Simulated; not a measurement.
Below: the Im polarisability per area against photon energy of InGaSeS (model structure).

Method: DFT, PBE, plane-wave PAW, default files, scalar-relativistic, independent-particle optical response without local fields. Run with response mesh 15×15×1, line width 0.05 eV, cutoff 420 eV, fixed occupations, geometry relaxed. Values taken over the cell's volume include its vacuum. Excitons and phonon-assisted transitions are missing, and so are local fields; PBE gaps are as a rule too small, which pulls the onset down and the polarisability up.

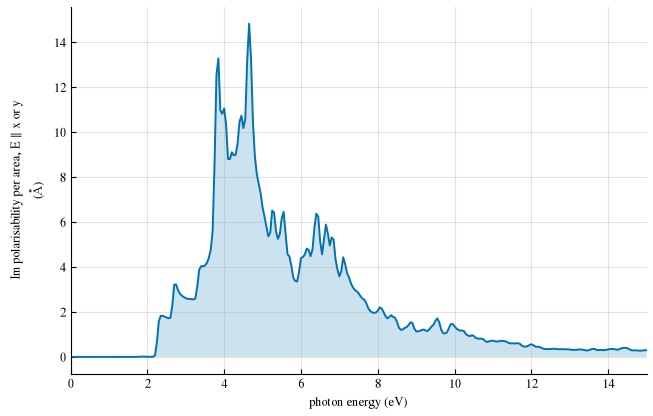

Im polarisability per area, E ∥ x or y, plotted against photon energy.

What are the main numbers here, and why do they look so?

Light drives vertical transitions, so the absorption sets in only above the least direct gap, 1.73 eV, apart from the broadening. Distinct peaks of the Im polarisability per area, E ∥ x or y stand at 3.85, 4.65 and 6.40 eV; the one at 4.65 eV is strongest. It passes 3 % of its top at 2.25 eV.

The run (SCF and optical response, PBE, InGaSeS, 4 atoms, k-mesh 8×8×1, cutoff 420 eV, dense mesh 15×15×1) took 73 s on 4 threads of Intel Xeon Platinum 8488C (Sapphire Rapids), shared host.

[Hosts, paths, dates, database ids (printed as entryN), source tags and the programs' standing remarks are cut or masked in the printed files.]
